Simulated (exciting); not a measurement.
# Core excitons at the S K edge of RbScS2, part 3 of 3

Wanted: the near-edge spectrum and the bound core excitons at the S K edge of RbScS2.

exciting sodium; X-ray absorption, core-level Bethe-Salpeter equation, exchange and statically screened direct term, Tamm-Dancoff, all-electron LAPW+lo PBEsol.

So far. Step 7 (Direct term alone): Maxima (height): 1.2 eV (1.00), 5.0 eV (1.00), 12.5 eV (0.33) and 16.6 eV (0.46). The spectrum is that of the singlet run within 1 %. Step 8 (A changed run): Wall time by task: scrgeneigvec 7 s, scrwritepmat 2.8 s, screen 26 s, scrcoulint 7.8 min, bse 11 s.

**9. Ground state with other settings**

Level of this step: all-electron LAPW+lo DFT, PBEsol, ZORA valence, Dirac core, self-consistent field (exciting).

In this try the input is made faulty on purpose, to show what that does.

input.xml reads:

```
<input>
  <title>RbScS2</title>
  <structure speciespath="." autormt="false" epslat="1.0e-5">
    <crystal>
      <basevect>3.6187310417 2.0892753411 14.2712116906</basevect>
      <basevect>-3.6187310417 2.0892753411 14.2712116906</basevect>
      <basevect>0.0000000000 -4.1785506821 14.2712116906</basevect>
    </crystal>
    <species speciesfile="Rb.xml" rmt="2.464">
      <atom coord="0.0000000000 0.0000000000 0.0000000000"/>
    </species>
    <species speciesfile="Sc.xml" rmt="2.300">
      <atom coord="0.5000000000 0.5000000000 0.5000000000"/>
    </species>
    <species speciesfile="S.xml" rmt="2.300">
      <atom coord="0.7718900000 0.7718900000 0.7718900000"/>
      <atom coord="0.2281100000 0.2281100000 0.2281100000"/>
    </species>
  </structure>
  <groundstate do="fromscratch" xctype="GGA_PBE_SOL" ngridk="3 3 3" rgkmax="3.5" gmaxvr="14" nempty="8" swidth="0.001" maxscl="100" epsengy="1e-5"/>
</input>
```

SPECIES.xml, added lines reads:

```
<lo l="L">  <!-- L = 0, 1, 2 -->
  <wf matchingOrder="0" trialEnergy="0.1500" searchE="false"/>
  <wf matchingOrder="1" trialEnergy="0.1500" searchE="false"/>
  <wf matchingOrder="0" trialEnergy="0.9000" searchE="false"/>
</lo>
```

The run is started by

```
$ OMP_NUM_THREADS=1 mpirun -n 2 exciting
```

Numbers of over 12 decimals in the logs are rounded to 6 here.

Output:

```text
EXCITING SODIUM started
********************************************************************************
* Ground-state run starting from atomic densities                              *
********************************************************************************
+ Starting initialization                                                      +
[... lattice and species ...]
 Spin treatment                             :    spin-unpolarised
 Number of Bravais lattice symmetries       :      12
[...]
+ Self-consistent loop stopped                                                 +
 STATE.OUT is written
********************************************************************************
* Groundstate module stopped                                                   *
********************************************************************************
 Total time spent (seconds)                 :        29.70
- CAUTION! Warnings have been written in file WARNING.OUT !                    -
| EXCITING SODIUM stopped                                                      =
[key lines of the parts left out:]
Total energy                               :     -4539.43731739
Fermi energy                               :         0.15890256
```

Elapsed: 32 s, on 2 MPI ranks of Arm Neoverse V2, shared host.

Against the second ground state the total energy moves by 6218 meV an atom and the gap by 0.97 eV.

**10. A changed run**

input.xml, as its differences from that of step 9:

```diff
@@ -19,3 +19,20 @@
   </structure>
-  <groundstate do="fromscratch" xctype="GGA_PBE_SOL" ngridk="3 3 3" rgkmax="3.5" gmaxvr="14" nempty="8" swidth="0.001" maxscl="100" epsengy="1e-5"/>
+  <groundstate do="skip" xctype="GGA_PBE_SOL" ngridk="3 3 3" rgkmax="3.5" gmaxvr="14" nempty="8" swidth="0.001" maxscl="100" epsengy="1e-5"/>
+  <xs xstype="BSE" ngridk="3 3 3" ngridq="3 3 3" vkloff="0.097 0.273 0.493" rgkmax="3.5" nempty="47" gqmax="3" lmaxapwwf="5" lmaxemat="2" broad="0.01654" tevout="true">
+    <energywindow intv="87.691 89.308" points="439"/>
+    <screening screentype="full" nempty="73"/>
+    <BSE xas="true" xasspecies="3" xasatom="1" xasedge="K" bsetype="singlet" nstlxas="1 43"/>
+    <qpointset>
+      <qpoint>0 0 0</qpoint>
+    </qpointset>
+    <plan>
+      <doonly task="xsgeneigvec"/>
+      <doonly task="writepmatxs"/>
+      <doonly task="scrgeneigvec"/>
+      <doonly task="scrwritepmat"/>
+      <doonly task="screen"/>
+      <doonly task="scrcoulint"/>
+      <doonly task="exccoulint"/>
+    </plan>
+  </xs>
 </input>
```

The run is started by

```
$ OMP_NUM_THREADS=1 mpirun -n 2 exciting
```

Output:

```text
| EXCITING SODIUM started for task xsgeneigvec ( 301)                          =
One-shot GS runs for BSE calculations
One-shot GS runs for k+qmt/2 grids
Info(xsgeneigvec): Generating eigenvectors for Q-point      1
Info(xsgeneigvec): Generation of eigenvectors finished
| EXCITING SODIUM started for task writepmatxs ( 320)                          =
Info(writepmatxs): Momentum matrix elements finished
| EXCITING SODIUM started for task scrgeneigvec ( 401)                         =
One-shot GS runs for BSE calculations
One-shot GS runs for k+qmt/2 grids
Info(xsgeneigvec): Generating eigenvectors for Q-point      1
Using screening GS parameters.
Info(xsgeneigvec): Generation of eigenvectors finished
| EXCITING SODIUM started for task scrwritepmat ( 420)                         =
Info(writepmatxs): Momentum matrix elements finished
Info(scrwritepmat): Momentum matrix elements for screening finished
| EXCITING SODIUM started for task screen ( 430)                               =
Info(screenlauncher): Calculating screening for unshifted q-grid.
Info(screenlauncher): Number of q points:       6
Info(screenlauncher): lowest (partially)  unoccupied state:     17
Info(screenlauncher): highest (partially) occupied state  :     16
Info(screenlauncher): number of occupied states considered:   16
Info(screenlauncher): number of unoccupied states considered:   74
Info(screenlauncher): Starting loop over q-points
Info(screenlauncher): Screening for unshifted q-grid finished
Info(screenlauncher): Screening finished
| EXCITING SODIUM started for task scrcoulint ( 440)                           =
Info(scrcoulintlauncher): Setting up screened Coulomb interaction matrix W.
Info(scrcoulintlauncher): Using momentum transfer vectors from list :   1 to  1
Info(scrcoulintlauncher): Calculating screened Coulomb interaction matrix W
Info(scrcoulintlauncher): Momentum transfer list index: iqmt=  1
Info(scrcoulintlauncher): Momentum transfer: vqmtl=   0.000   0.000   0.000
Info(scrcoulintlauncher): Calculating RR block of W
Info(scrcoulint): Inspecting occupations...
Info(setranges_modxs): Number of non-reduced k-points:       27
Info(setranges_modxs): Number of states considered:       64
Info(setranges_modxs): Number of (partially) occupied states:       10
Info(setranges_modxs): Highest (partially) occupied states:       16
Info(setranges_modxs): Number of (partially) unoccupied states:       48
Info(setranges_modxs): Lowest (partially) unoccupied states:       17
Info(scrcoulint): Selecting transitions...
Info(select_transitions): Inspecting transitions in the  band interval:
  lowest occupied state:   1
  highest occupied state:   2
  lowest unoccupied state:  17
  highest unoccupied state:  59
  Opening gap with a scissor of:      0.000/H      0.000/eV
Info(select_transitions): Number of participating transitions:    2322
Info(scrcoulint): Size of file SCCLI will be about     0.041659 GB
Info(scrcoulint): Using q-grid
Info(scrcoulint): Number of reduced q-points:      6
Info(scrcoulint): Number of non-reduced q-points:     27
Info(scrcoulint): Calculating W(G1,G2,qr) fourier coefficients
Info(scrcoulint): Calculating W matrix elements
Info(scrcoulintlauncher): Screened coulomb interaction finished for iqmt=   1
| EXCITING SODIUM started for task exccoulint ( 441)                           =
Info(exccoulintlauncher): Setting up exchange interaction matrix V.
Info(exccoulintlauncher): Using momentum transfer vectors from list :   1 to  1
Info(exccoulintlauncher):Calculating exchange interaction matrix V
Info(exccoulintlauncher): Momentum transfer list index: iqmt=  1
Info(exccoulintlauncher): Momentum transfer: vqmtl=   0.000   0.000   0.000
Info(exccoulintlauncher): Calculating RR block of V
Info(exccoulint): Inspecting occupations...
Info(setranges_modxs): Number of non-reduced k-points:       27
Info(setranges_modxs): Number of states considered:       64
Info(setranges_modxs): Number of (partially) occupied states:       10
Info(setranges_modxs): Highest (partially) occupied states:       16
Info(setranges_modxs): Number of (partially) unoccupied states:       48
Info(setranges_modxs): Lowest (partially) unoccupied states:       17
Info(exccoulint): Selecting transitions...
Info(select_transitions): Inspecting transitions in the  band interval:
  lowest occupied state:   1
  highest occupied state:   2
  lowest unoccupied state:  17
  highest unoccupied state:  59
  Opening gap with a scissor of:      0.000/H      0.000/eV
Info(select_transitions): Number of participating transitions:    2322
Info(exccoulint): Size of file EXCLI will be about     0.041659 GB
(init2/xs): input%xs%gqmax >= gkmax:    3.000000000       1.521739130    
Warning(init2/xs): input%xs%gqmax >= gkmax:    3.000000000       1.521739130    
Warning(init2/xs): input%xs%gqmax >= gkmax:    3.000000000       1.521739130    
Warning(init2/xs): input%xs%gqmax >= gkmax:    3.000000000       1.521739130    
Warning(init2/xs): input%xs%gqmax >= gkmax:    3.000000000       1.521739130    
Warning(init2offs/xs): input%xs%gqmax >= gkmax:    3.000000000       1.521739130    
Warning(init2offs/xs): input%xs%gqmax >= gkmax:    3.000000000       1.521739130    
Warning(init2offs/xs): input%xs%gqmax >= gkmax:    3.000000000       1.521739130    
Warning(init2offs/xs): input%xs%gqmax >= gkmax:    3.000000000       1.521739130    
Warning(init2/xs): input%xs%gqmax >= gkmax:    3.000000000       1.521739130    
Warning(init2/xs): input%xs%gqmax >= gkmax:    3.000000000       1.521739130
```

It took 15 min on 2 MPI ranks.

The run was cut off at its time limit.

What this input changed: basis cutoff rgkmax from 7 to 3.5.

**11. From independent particles to the full kernel**

```csv
level,curve passes 0.15 (eV),highest maximum (eV),its height
IP,0.1,8.9,0.91
RPA,0.1,8.9,0.91
direct only,-1.6,5.0,1.00
singlet,-1.6,5.0,1.00
```

```csv
E (eV),IP,RPA,direct only,singlet
-5.0,0.01,0.01,0.02,0.02
-4.0,0.01,0.01,0.03,0.03
-3.0,0.02,0.02,0.05,0.05
-2.0,0.03,0.03,0.10,0.10
-1.0,0.05,0.05,0.39,0.38
0.0,0.14,0.14,0.75,0.75
1.0,0.32,0.32,0.93,0.93
2.0,0.43,0.43,0.63,0.63
3.0,0.57,0.57,0.52,0.52
4.0,0.37,0.37,0.65,0.64
5.0,0.41,0.41,1.00,1.00
6.0,0.59,0.59,0.92,0.92
7.0,0.74,0.74,0.82,0.82
8.0,0.85,0.85,0.66,0.66
9.0,0.91,0.91,0.43,0.43
10.0,0.67,0.67,0.30,0.30
11.0,0.46,0.46,0.31,0.31
12.0,0.43,0.43,0.33,0.33
13.0,0.39,0.39,0.30,0.30
14.0,0.37,0.37,0.29,0.29
15.0,0.34,0.34,0.35,0.35
16.0,0.41,0.41,0.42,0.42
17.0,0.50,0.50,0.44,0.44
18.0,0.59,0.59,0.36,0.36
19.0,0.49,0.49,0.31,0.31
20.0,0.49,0.49,0.28,0.28
```

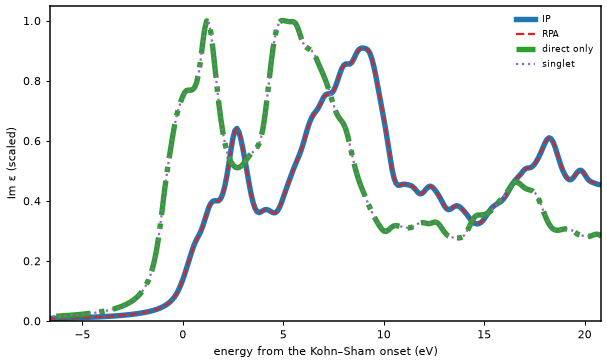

The spectrum at each level.

**12. Summary of results**

```json
{
  "absorber and edge": "S K, atom 3",
  "surroundings": "3 Sc at 2.61 Å and 3 Rb at 3.25 Å (distorted octahedral, site symmetry 3m)",
  "first bright state": "-0.89 eV from the Kohn–Sham onset, on this mesh",
  "highest maximum": "5.0 eV",
  "cost of the BSE run": "22 min on 2 MPI ranks of Arm Neoverse V2, shared host; the last task ran on as many threads"
}
```

In words: Is a core exciton bound? Yes on this mesh: the first bright state (over 5 % of the brightest) lies at -0.89 eV from the Kohn–Sham onset. Exchange alone changes the independent-particle spectrum by 0.1 % r.m.s. Leaving exchange out of the full kernel changes the spectrum by 0.1 % r.m.s. A mesh of 27 points doesn't converge binding energies, and fine structure above the first lines is partly noise of the mesh. Exchange and the short-range direct term aren't converged in the kernel cutoff. The zero comes from the shifted mesh, which comes near the band minimum without meeting it. The Kohn–Sham onset, 2395 eV, is no photon energy (tabulated edge of the element: 2472 eV): the scale needs a rigid shift. Bands and screening come from semilocal DFT, whose small gap overscreens. Vibrations and energy-dependent lifetimes are left out. The structure is a published determination, not relaxed.

[Banner, clock and machine lines of the logs are left out without a mark of their own.]

[Logs are printed without paths, hosts, clocks, repeated set-up lines and the standing remarks that a program may print on its own settings, such as how far it seeks lower states.]

[Hosts, paths, dates, database ids (printed as entryN), source tags and the programs' standing remarks are cut or masked in the printed files.]
